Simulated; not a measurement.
# Si: which phonons feel the volume

Si in the cubic space group Fd3̄m, a = 5.400 Å. Phonons computed with LDA in Quantum ESPRESSO and phonopy from the forces in 3 × 3 × 3 supercells with displaced atoms (a plane-wave cutoff of 544 eV and 9 × 9 × 9 k-points for the unit cell).

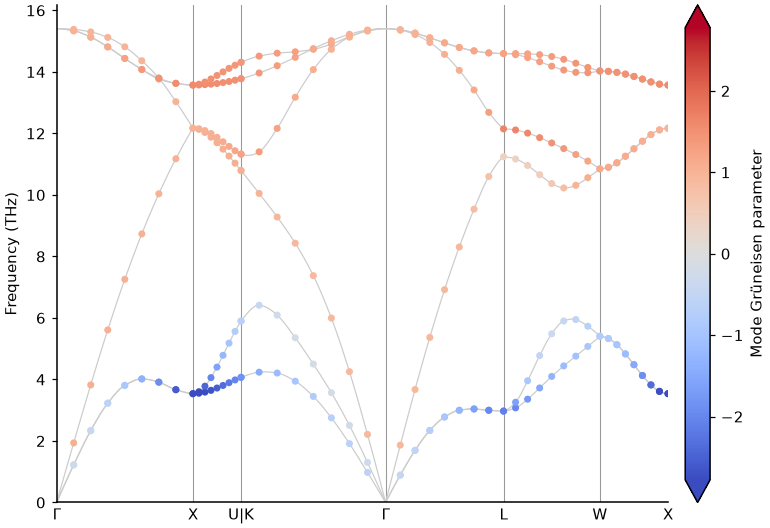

The Grüneisen parameter of a mode, −d ln ω / d ln V, tells how its frequency responds to a change of volume; here it comes from phonons at 98.5 and 101.5 % of the volume. Apart from Γ itself it runs on this path from −2.90 (at X, 3.54 THz) to 1.66 (at L, 12.15 THz). 33 % of the points are negative: these modes stiffen as the crystal expands, and where they dominate, at low temperature, they can make it contract on heating.

The crystal structure behind this run, an ordinary form of Si, was measured under non-ambient conditions.

Measured cost of this study's runs, whether or not they are used above (Quantum ESPRESSO's pw.x, LDA, Si, cutoff 40 Ry), all on 8 MPI ranks of Arm Neoverse N1, shared host:

| run | atoms | k-mesh | supercell | runs | wall time |
| --- | --- | --- | --- | --- | --- |
| SCF | 2 | 6×6×6 | – | 1 | 1.7 s |
| cell relaxation | 2 | 10×10×10 | – | 1 | 7.7 s |
| SCF | 2 | 12×12×12 | – | 6 | 3.2 to 3.6 s each |
| SCF | 54 in the unit cell | 3×3×3 | 3×3×3 | 6 | 21 to 24 min each |

[This study's Quantum ESPRESSO runs used version 7.5.]
